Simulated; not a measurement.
# TbBr3: from a guess to a relaxed structure, part 3 of 3

The task: take a trial cell of TbBr3 to zero force and stress.

DFT PBE, scalar-relativistic, plane waves, PAW; 4f electrons in the core of a trivalent norm-conserving potential. Earlier steps stand in the parts before.

### 4 Another rough relaxation

The end of the coarse run is made exact in the group found at a tolerance of 0.06 Å and reduced to its primitive cell.

input.yaml

```yaml
crystal:
  lattice:
    - [-2.432168927, 2.432168927, 4.2777990789]
    - [2.432168927, -2.432168927, 4.2777990789]
    - [2.432168927, 2.432168927, -4.2777990789]
  atoms:
    - { symbol: Tb, position: [0.0, 0.0, 0.0] }
    - { symbol: Br, position: [0.75, 0.25, 0.5] }
    - { symbol: Br, position: [0.25, 0.75, 0.5] }
    - { symbol: Br, position: [0.5, 0.5, 0.0] }
basis:
  ecutwfc: 690
kpoints:
  mp_grid: { grid: [6, 6, 6] }
hamiltonian:
  xc: pbe
  pseudopotentials:
    kind: paw
    paw: { Tb: "pseudopotentials/pbe/nc/lanthanide_3plus/Tb.nc.paw" }
scf:
  occupations: { method: gaussian, width: 0.1 }
  lower_state_search: "off"
output:
  forces: true
  stress: true
  eigenvalues: true
relax:
  adjacent_minimum: "off"
  f_tol: 0.04
  max_steps: 70
  cell: { stress_tol: 0.4 }
```

On the command line:

```sh
> dft run input.yaml --threads 1 --pin off --max-ram 2560MiB --backend cpu --events-out ev --progress --plain --runs-dir out
```

Output, cut to the lines that bear on the results:

```text
[...]
relax step   2: F+E_penalty+E_count = -9515.05692664 eV  Δ(F+E_penalty+E_count) = -1.632e-8 eV  max|allowed force component| = 1.041e-17 eV/Å  Δτ_max = 0.0000 Å  P = +0.011 GPa  Ω = 101.220 Å³  stress off target by 1.67e-1 GPa  SCF on the basis re-selected at this cell (its energy is not [...]
SCF converged after 3 iterations
Free energy (F): -9515.056927 eV
[...]
E sigma→0 (E₀):  -9515.056927 eV
[...]
  cell:  # Å, volume = 101.2204 Å³
    - [-2.432168927, 2.432168927, 4.2777990789]
    - [2.432168927, -2.432168927, 4.2777990789]
    - [2.432168927, 2.432168927, -4.2777990789]
  atoms:
    - { symbol: Tb, position: [0.0, 0.0, 0.0] }
    - { symbol: Br, position: [0.7499999999999999, 0.24999999999999997, 0.49999999999999994] }
    - { symbol: Br, position: [0.24999999999999997, 0.7499999999999999, 0.49999999999999994] }
    - { symbol: Br, position: [0.49999999999999994, 0.49999999999999994, 0.0] }
```

Wall time 30 s (1 thread of Arm Neoverse N1, shared host); peak memory 0.43 GiB.

### 5 Final relaxation

The end of the coarse run is made exact in the group found at a tolerance of 0.06 Å and reduced to its primitive cell.

Edit input.yaml of step 4 so:

```diff
@@ -13,3 +13,3 @@
 kpoints:
-  mp_grid: { grid: [6, 6, 6] }
+  mp_grid: { grid: [8, 8, 8] }
 hamiltonian:
@@ -20,4 +20,3 @@
 scf:
-  occupations: { method: gaussian, width: 0.1 }
-  lower_state_search: "off"
+  occupations: { method: gaussian, width: 0.02 }
 output:
@@ -26,6 +25,10 @@
   eigenvalues: true
+  write_density: true
+  write_potential: true
+  elf: true
+  volumetric_format: npy
 relax:
   adjacent_minimum: "off"
-  f_tol: 0.04
-  max_steps: 70
-  cell: { stress_tol: 0.4 }
+  f_tol: 0.01
+  max_steps: 80
+  cell: { stress_tol: 0.05 }
```

On the command line:

```sh
> dft run input.yaml --threads 1 --pin off --max-ram 2560MiB --backend cpu --events-out ev --progress --plain --runs-dir out
```

Output:

```text
Warning: RAYON_NUM_THREADS=1 ignored (pool sized by the plan → 1); use --threads N
Tb: read from a norm-conserving record beside PAW files; such a site has no one-centre terms, and under a hybrid no exact exchange with its core (scaled_semilocal), whatever hamiltonian.pseudopotentials.frozen_core_exchange says
[... 9 set-up lines as earlier in the session ...]
Crystal: 4 atoms, lattice volume = 101.220 Å³
Basis set: ecut = 690 eV, 4139 PW (Γ), exchange–correlation on 96×96×96 points (8 copies of the dense FFT grid, shifted against one another)
Bands: 20, of which v1, the nominal top of the filled ones, is band 16 counted from 1 (15 counted from 0)
[... 1 set-up line as earlier in the session ...]
Space group: I4/mmm (ITA 139), of the structure as read, at distance tolerance 4.7e-5 Å
k-points: 59 of 512
[... 7 set-up lines as earlier in the session ...]
SCF iter   1: F=—  HF=-9515.854161 eV  |F-HF|=—  |Δ(HF+E_count)|=         —  Δρ=3.02e-2  dr2=2.60e0  ethr=3.10e-3  ⟨swp⟩=8.0  Hψ=6255  notcnv=0
preconditioner: auto → none  [insulator: Δε(μ)=2.480 eV  Ē_g=9.655 eV  σ=0.020 eV  W_gap=1.00  n_scr=14 (ndim 8)  ℏωp=18.1 eV  f_vac=0.000  D(μ)=0.00/eV (n_scr^D=0)  ε∞_Penn≈4.5]
SCF iter   2: F=—  HF=-9515.142515 eV  |F-HF|=—  |Δ(HF+E_count)|=   7.12e-1  Δρ=1.66e-2  dr2=4.07e-1  ethr=3.10e-3  ⟨swp⟩=3.2  Hψ=3246  notcnv=0
SCF iter   3: F=—  HF=-9515.053846 eV  |F-HF|=—  |Δ(HF+E_count)|=   8.87e-2  Δρ=6.46e-3  dr2=3.84e-2  ethr=1.27e-3  ⟨swp⟩=3.0  Hψ=2523  notcnv=0
SCF iter   4: F=—  HF=-9515.059555 eV  |F-HF|=—  |Δ(HF+E_count)|=   5.71e-3  Δρ=2.00e-3  dr2=9.31e-3  ethr=1.20e-4  ⟨swp⟩=3.1  Hψ=2624  notcnv=0
SCF iter   5: F=—  HF=-9515.057634 eV  |F-HF|=—  |Δ(HF+E_count)|=   1.92e-3  Δρ=9.03e-4  dr2=2.19e-3  ethr=2.91e-5  ⟨swp⟩=2.1  Hψ=1766  notcnv=0
SCF iter   6: F=—  HF=-9515.057021 eV  |F-HF|=—  |Δ(HF+E_count)|=   6.13e-4  Δρ=1.24e-4  dr2=1.10e-5  ethr=6.84e-6  ⟨swp⟩=2.5  Hψ=2083  notcnv=0
SCF iter   7: F=—  HF=-9515.056999 eV  |F-HF|=—  |Δ(HF+E_count)|=   2.24e-5  Δρ=3.80e-5  dr2=1.50e-6  ethr=3.44e-8  ⟨swp⟩=3.8  Hψ=2434  notcnv=0
SCF iter   8: F=-9515.056999 eV  HF=-9515.056999 eV  |F-HF|=6.86e-8  |Δ(HF+E_count)|=   8.37e-8  Δρ=5.22e-6  dr2=7.76e-8  ethr=3.13e-10  ⟨swp⟩=11.8  Hψ=10751  notcnv=0
SCF 1 converged in 8 iterations: F = -9515.056999 eV  dr2 = 7.76e-8
relax step   1: F+E_penalty+E_count = -9515.05699865 eV  Δ(F+E_penalty+E_count) = +0.000e0 eV  max|allowed force component| = 2.429e-17 eV/Å  Δτ_max = 0.0000 Å  P = +0.010 GPa  Ω = 101.220 Å³  (8 SCF iters, dr2 threshold 1.00e-7 eV, accepted)
Crystal: 4 atoms, lattice volume = 101.222 Å³
[... 2 set-up lines as earlier in the session ...]
iter 1 solved again at ethr=3.04e-7 eV; its pass at ethr=3.10e-3 eV (dr2=9.73e-5 eV) is discarded
SCF iter   1: F=—  HF=-9515.057443 eV  |F-HF|=—  |Δ(HF+E_count)|=         —  Δρ=1.64e-4  dr2=4.68e-5  ethr=3.04e-7  ⟨swp⟩=3.8  Hψ=8696  notcnv=0
preconditioner: auto → none  [insulator: Δε(μ)=1.362 eV  Ē_g=8.375 eV  σ=0.020 eV  W_gap=1.00  n_scr=14 (ndim 8)  ℏωp=18.1 eV  f_vac=0.000  D(μ)=0.00/eV (n_scr^D=0)  ε∞_Penn≈5.7]
SCF iter   2: F=—  HF=-9515.057414 eV  |F-HF|=—  |Δ(HF+E_count)|=   2.89e-5  Δρ=8.04e-5  dr2=6.68e-6  ethr=1.46e-7  ⟨swp⟩=2.2  Hψ=1785  notcnv=0
SCF iter   3: F=—  HF=-9515.057415 eV  |F-HF|=—  |Δ(HF+E_count)|=   4.98e-7  Δρ=3.79e-5  dr2=1.19e-6  ethr=2.09e-8  ⟨swp⟩=2.6  Hψ=1897  notcnv=0
SCF iter   4: F=—  HF=-9515.057416 eV  |F-HF|=—  |Δ(HF+E_count)|=   6.81e-7  Δρ=1.68e-5  dr2=2.67e-7  ethr=3.73e-9  ⟨swp⟩=2.2  Hψ=1776  notcnv=0
SCF iter   5: F=-9515.057416 eV  HF=-9515.057416 eV  |F-HF|=2.74e-9  |Δ(HF+E_count)|=   1.38e-7  Δρ=4.36e-6  dr2=2.53e-8  ethr=2.19e-10  ⟨swp⟩=12.5  Hψ=9357  notcnv=0
SCF 2 converged in 5 iterations: F = -9515.057416 eV  dr2 = 2.53e-8
relax step   2: F+E_penalty+E_count = -9515.05741579 eV  Δ(F+E_penalty+E_count) = -4.171e-4 eV  max|allowed force component| = 3.643e-17 eV/Å  Δτ_max = 0.0000 Å  P = +0.011 GPa  Ω = 101.222 Å³  energy of the carried Pulay correction = +3.947e-8 eV  (5 SCF iters, dr2 threshold 7.01e-8 eV, accepted)
Crystal: 4 atoms, lattice volume = 101.292 Å³
Basis set: ecut = 690 eV, 4187 PW (Γ), exchange–correlation on 96×96×96 points (8 copies of the dense FFT grid, shifted against one another)
iter 1 solved again at ethr=5.44e-7 eV; its pass at ethr=3.10e-3 eV (dr2=1.74e-4 eV) is discarded
SCF iter   1: F=—  HF=-9515.057656 eV  |F-HF|=—  |Δ(HF+E_count)|=         —  Δρ=2.17e-4  dr2=8.45e-5  ethr=5.44e-7  ⟨swp⟩=3.8  Hψ=8805  notcnv=0
preconditioner: auto → none  [insulator: Δε(μ)=1.360 eV  Ē_g=8.375 eV  σ=0.020 eV  W_gap=1.00  n_scr=14 (ndim 8)  ℏωp=18.1 eV  f_vac=0.000  D(μ)=0.00/eV (n_scr^D=0)  ε∞_Penn≈5.7]
SCF iter   2: F=—  HF=-9515.057645 eV  |F-HF|=—  |Δ(HF+E_count)|=   1.04e-5  Δρ=1.10e-4  dr2=1.32e-5  ethr=2.64e-7  ⟨swp⟩=2.2  Hψ=1784  notcnv=0
SCF iter   3: F=—  HF=-9515.057621 eV  |F-HF|=—  |Δ(HF+E_count)|=   2.47e-5  Δρ=5.15e-5  dr2=2.35e-6  ethr=4.13e-8  ⟨swp⟩=2.5  Hψ=1834  notcnv=0
SCF iter   4: F=—  HF=-9515.057622 eV  |F-HF|=—  |Δ(HF+E_count)|=   1.28e-6  Δρ=2.52e-5  dr2=7.51e-7  ethr=7.33e-9  ⟨swp⟩=2.3  Hψ=1808  notcnv=0
SCF iter   5: F=—  HF=-9515.057622 eV  |F-HF|=—  |Δ(HF+E_count)|=   1.71e-7  Δρ=6.48e-6  dr2=3.26e-8  ethr=2.35e-9  ⟨swp⟩=2.5  Hψ=1872  notcnv=0
SCF iter   6: F=-9515.057622 eV  HF=-9515.057622 eV  |F-HF|=9.82e-10  |Δ(HF+E_count)|=   3.01e-8  Δρ=1.11e-6  dr2=8.25e-10  ethr=6.31e-11  ⟨swp⟩=11.0  Hψ=8555  notcnv=0
SCF 3 converged in 6 iterations: F = -9515.057622 eV  dr2 = 8.25e-10
relax step   3: F+E_penalty+E_count = -9515.05762228 eV  Δ(F+E_penalty+E_count) = -2.065e-4 eV  max|allowed force component| = 1.561e-17 eV/Å  Δτ_max = 0.0000 Å  P = -0.024 GPa  Ω = 101.292 Å³  energy of the carried Pulay correction = -9.854e-7 eV  (6 SCF iters, dr2 threshold 2.02e-8 eV, accepted)
[... 1 set-up line as earlier in the session ...]
iter 1 solved again at ethr=9.81e-7 eV; its pass at ethr=3.10e-3 eV (dr2=3.14e-4 eV) is discarded
SCF iter   1: F=—  HF=-9515.057648 eV  |F-HF|=—  |Δ(HF+E_count)|=         —  Δρ=3.89e-6  dr2=3.88e-9  ethr=9.81e-7  ⟨swp⟩=4.5  Hψ=10313  notcnv=0
eigensolver tolerance schedule: the retry pair's looser diagonalisation over-reported the residual by 81005.51 of it (diagonalisation noise at an unbounded share of the residual, at the tolerance the schedule requests for it); recorded, not acted on — ethr = c·dr2/N_el stays at c = 1.0e-1
preconditioner: auto → none  [insulator: Δε(μ)=1.357 eV  Ē_g=8.374 eV  σ=0.020 eV  W_gap=1.00  n_scr=14 (ndim 8)  ℏωp=18.1 eV  f_vac=0.000  D(μ)=0.00/eV (n_scr^D=0)  ε∞_Penn≈5.7]
SCF iter   2: F=—  HF=-9515.057625 eV  |F-HF|=—  |Δ(HF+E_count)|=   2.28e-5  Δρ=2.34e-6  dr2=3.39e-9  ethr=1.21e-11  ⟨swp⟩=5.7  Hψ=4272  notcnv=0
SCF iter   3: F=—  HF=-9515.057625 eV  |F-HF|=—  |Δ(HF+E_count)|=  4.11e-10  Δρ=1.61e-6  dr2=7.22e-10  ethr=1.06e-11  ⟨swp⟩=2.5  Hψ=1816  notcnv=0
SCF iter   4: F=—  HF=-9515.057625 eV  |F-HF|=—  |Δ(HF+E_count)|=  7.48e-10  Δρ=4.05e-7  dr2=1.49e-10  ethr=2.26e-12  ⟨swp⟩=2.5  Hψ=2158  notcnv=0
SCF iter   5: F=-9515.057625 eV  HF=-9515.057625 eV  |F-HF|=2.00e-11  |Δ(HF+E_count)|=  3.09e-11  Δρ=1.78e-7  dr2=2.64e-11  ethr=1.00e-12  ⟨swp⟩=7.3  Hψ=7256  notcnv=0
SCF 4 converged in 5 iterations: F = -9515.057625 eV  dr2 = 2.64e-11
relax step   4: F+E_penalty+E_count = -9515.05762533 eV  Δ(F+E_penalty+E_count) = -3.051e-6 eV  max|allowed force component| = 3.643e-17 eV/Å  Δτ_max = 0.0000 Å  P = -0.024 GPa  Ω = 101.292 Å³  stress off target by 3.18e-2 GPa  SCF on the basis re-selected at this cell (its energy is not comparable with the rows above)  (5 SCF iters)
basis re-selected at this cell: Δ(F+E_penalty+E_count) = -3.051e-6 eV, ΔP = +0.000 GPa vs the last step (what re-selecting the basis moved, of the pressure what is left beyond the Pulay correction that the steps carried, after the strain that the cell walked since its last selection, with what the two solves' SCF thresholds leave and, on support functions, any second-order correction that the steps lacked; it is no measure of the basis error at this ecutwfc). This SCF's stress stands 3.18e-2 GPa from its target on what of the cell is left free (relax.cell.stress_tol is 5.00e-2 GPa) and its largest allowed force component is 3.64e-17 eV/Å (relax.f_tol is 1.00e-2 eV/Å): within both
SCF converged after 5 iterations
Free energy (F): -9515.057625 eV
Harris-Foulkes:  -9515.057625 eV  (|F-HF|=2.00e-11)
Internal energy: -9515.057625 eV  (E = F + TS)
E sigma→0 (E₀):  -9515.057625 eV
Fermi energy:    8.142807 eV
--- Per-component energies (eV) ---
  E_band       = -127.886898
  E_kinetic    = 676.415500
  E_local      = -1000.145802  (includes V_loc(G=0)·N_el)
  E_nonlocal   = 243.238122
  E_hartree    = 247.663537
  E_xc         = -1086.165376
  E_vxc        = -507.421234  (∫ρ·V_xc dr)
  E_paw        = -6740.448844  (= ΣΔE_a)
  E_vpaw       = -35.300536  (= ΣTr[D̂ρ^β])
  E_aug_tail   = -0.000000  (compensation charges beyond the density's cutoff)
  E_ewald      = -1855.614762
  E_smearing   = -0.000000  (= −TS)
  E_closure    = -0.000000  (closes the sum)
  Σ components = -9515.057625   (vs F -9515.057625, Δ=0.00e0)
--- Forces (eV/Å), atoms counted from 1 ---
  atom   1  Tb    -0.00000000     0.00000000     0.00000000
  atom   2  Br    -0.00000000    -0.00000000     0.00000000
  atom   3  Br    -0.00000000     0.00000000     0.00000000
  atom   4  Br     0.00000000     0.00000000     0.00000000
  max |Σ_I F_I| component: 2.08e-17 eV/Å
--- Stress (GPa, compression-positive) ---
       -0.020573       0.000000       0.000000
        0.000000      -0.020573       0.000000
        0.000000       0.000000      -0.031767
  P = ⅓ Tr σ = -0.0243 GPa (-0.243 kbar)
--- Band table (eV; the first three rows and the last of 59) ---
  k-point 0: bands = ["-39.6959", "-16.2181", "-16.2181", "-16.1992", "-7.9557", "-6.4873", "-5.7341", "3.4667", "3.4667", "3.6744", "3.9117", "4.7870", "4.7870", "6.7268", "6.7268", "6.9414", "8.8212", "9.2803", "10.2396", "11.5050"]
  k-point 1: bands = ["-39.6958", "-16.2217", "-16.2198", "-16.1994", "-7.8523", "-6.5605", "-5.7870", "3.1205", "3.5632", "3.8168", "4.0673", "4.5237", "5.2886", "6.0030", "6.7394", "6.9182", "9.0720", "9.8810", "10.9223", "11.4320"]
  k-point 2: bands = ["-39.6957", "-16.2299", "-16.2241", "-16.1999", "-7.5723", "-6.7277", "-5.9508", "2.8315", "3.1562", "4.0466", "4.4163", "4.7673", "5.0469", "6.0141", "6.8386", "6.9191", "9.3990", "10.9597", "11.1528", "11.1536"]
  k-point 58: bands = ["-39.6958", "-16.2206", "-16.2206", "-16.2183", "-7.3179", "-6.5926", "-6.4562", "3.0597", "3.0597", "3.5103", "5.5391", "5.9678", "5.9678", "5.9899", "6.6474", "6.6474", "9.1290", "9.3830", "9.6439", "10.1343"]
--- Relaxed structure (3 steps of the walk, 3 accepted, 1 SCFs on fresh bases) ---
  F+E_penalty+E_count = -9515.05762533 eV   max|allowed force component| = 3.643e-17 eV/Å   (the final SCF, on the basis selected at the relaxed cell)
  cell:  # Å, volume = 101.2916 Å³
    - [-2.441679747169643, 2.441679747169643, 4.247527061119769]
    - [2.441679747169643, -2.441679747169643, 4.247527061119769]
    - [2.441679747169643, 2.441679747169643, -4.247527061119769]
  atoms:
    - { symbol: Tb, position: [5.281268980987975e-35, -3.4373443907409614e-34, -2.901413470305533e-34] }
    - { symbol: Br, position: [0.75, 0.25, 0.5] }
    - { symbol: Br, position: [0.25, 0.75, 0.5] }
    - { symbol: Br, position: [0.5, 0.5, -2.4680196990589045e-34] }
```

It took 2.1 min on 1 thread of Arm Neoverse N1, shared host; peak memory 0.52 GiB.

Relaxation path:

| step | E - E(step 1) (eV/cell) | largest force component (eV/Å) | pressure (GPa) | volume (Å³) |
| --- | --- | --- | --- | --- |
| 1 | 0.0000 | 0.0000 | 0.01 | 101.22 |
| 2 | -0.0004 | 0.0000 | 0.01 | 101.22 |
| 3 | -0.0006 | 0.0000 | -0.02 | 101.29 |
| 4 | -0.0006 | 0.0000 | -0.02 | 101.29 |

Step 1 is the start. Step 4 repeats the geometry before it on a plane-wave basis chosen anew for that cell, so its energy need not be comparable with the rows above.

Lengths and angles in the start's conventional setting:

|  | before | after | change |
| --- | --- | --- | --- |
| a (Å) | 4.864 | 4.883 | +0.4 % |
| b (Å) | 4.864 | 4.883 | +0.4 % |
| c (Å) | 8.556 | 8.495 | -0.7 % |
| volume (Å³/atom) | 25.31 | 25.32 | +0.1 % |
| shortest distance (Å) | 3.239 | 3.236 | -0.1 % |
| space group (0.01 Å) | I4/mmm | I4/mmm | same |

The run keeps the 16 symmetry operations of the start, so it could not have lowered the symmetry.

Axes a, b and c in the maps are those of this run's conventional cell (a, b, c = 4.883, 4.883, 8.495 Å).

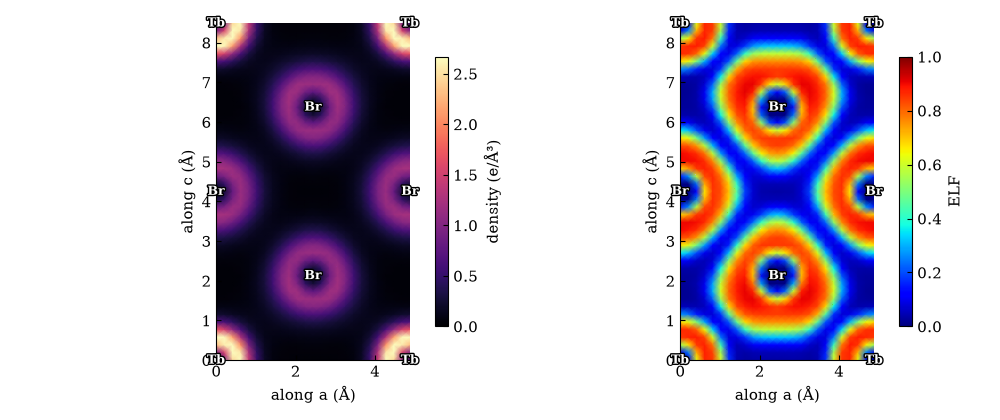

Density (left) and ELF (right) in a lattice plane of the grid's cell (edges 4.88 and 8.50 Å, at 0.000 of the third edge), which holds Tb and Br. Only atoms in the plane are labelled. Both are smooth fields of the valence electrons: close to the nuclei they are not physical.

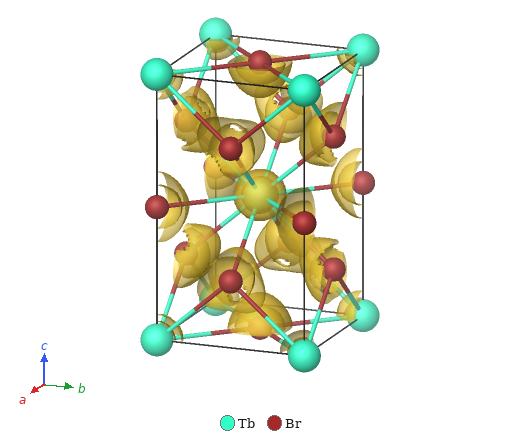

Surface of ELF = 0.85, drawn in one cell.

Outside the cores ELF peaks at 0.91 in the shell around Br, 0.9 Å from Br.

### 6 Outcome

What follows sums up all 3 parts. Changes of volume or cell count from the first structure of part 1.

| quantity | value |
| --- | --- |
| symmetry at the end (tolerance 0.02 Å) | space group I4/mmm (No. 139) |
| conventional cell | a = 4.883 Å, b = 4.883 Å, c = 8.495 Å, α = 90.00°, β = 90.00°, γ = 90.00° |
| volume | 25.32 Å³/atom |
| energy over the elements | -1.27 eV/atom |
| gap on the mesh | 1.36 eV |

What this shows: The space group I4/mmm (No. 139) is kept, and the volume per atom shrinks by 35.9 % from the first guess. It lies below the elements, which doesn't yet make it stable: competing phases were not computed in this session. No finished test with a distortion of lower symmetry is shown, so the end may be a saddle point. Spin-orbit coupling is left out, which matters for the bands of Tb. The lanthanide's 4f electrons sit in the core of its potential, so it is trivalent by construction and shows no f bands or moments.
